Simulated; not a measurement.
# BN (F-43m): least direct gap against volume

The cell of BN (F-43m) is scaled evenly and the response computed anew at each volume, on one mesh.

Cell: a, b, c = 2.556, 2.556, 2.556 Å (primitive vectors), 2 atoms.

Method: PBE, independent particles, k-mesh 12×12×12 with interpolation inside its cells, Gaussian parameter 0.1 eV.

Launch of the response step: `dft run input.yaml --threads 4 --pin off --max-ram 8192MiB --backend cpu --events-out ev --progress --plain --runs-dir out`. The series took 77 s in all, on 4 threads of Intel(R) Xeon(R) Processor @ 2.50GHz (Skylake/Cascade Lake), on a shared host.

| V/V₀ | V (Å³, primitive cell) | least direct gap (eV) |
| --- | --- | --- |
| 0.94 | 11.10 | ? |
| 0.96 | 11.34 | 9.025 |
| 0.98 | 11.57 | 8.928 |
| 1.00 | 11.81 | 8.831 |
| 1.02 | 12.05 | 8.736 |
| 1.04 | 12.28 | 8.643 |
| 1.06 | 12.52 | 8.552 |

For small changes the quantity should be close to linear in ln V.

Working, on the rows shown:

| x = ln(V/V₀) | y = least direct gap |
| --- | --- |
| -0.040822 | 9.025 |
| -0.0202027 | 8.928 |
| 0 | 8.831 |
| 0.0198026 | 8.736 |
| 0.0392207 | 8.643 |
| 0.0582689 | 8.552 |

Means: x̄ = 0.0093779, ȳ = 8.7858. Σ(x − x̄)(y − ȳ) = -0.03285, Σ(x − x̄)² = 0.006873. Slope = -0.03285 / 0.006873 = -4.78; intercept = ȳ − slope · x̄ = 8.8307. The line misses the rows shown by at most 0.00078 eV.

**Question.** Fill in the last column of the withheld row.

**Answer.** At x = -0.061875 the line gives y = 9.1264 eV. The run gave 9.127 eV, so the extrapolation is off by 0.00059 eV, 0.1 % of the range in the table.

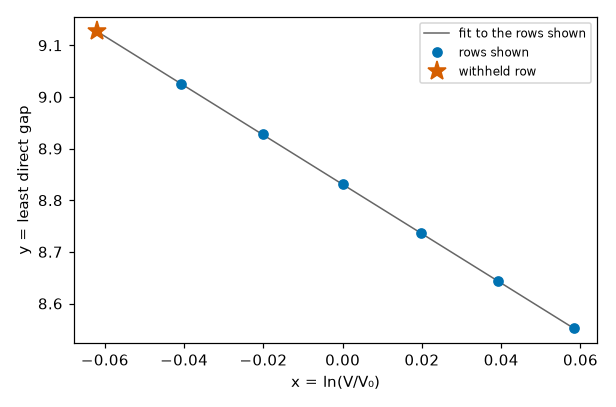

Between the rows on either side of x = 0 the slope is (8.736 − 8.928) / (0.019803 − (-0.020203)) = -4.799. That is a volume deformation potential of -4.8 eV: the least direct gap on this mesh widens by 48 meV for each per cent of compression. PBE gaps are as a rule too small.
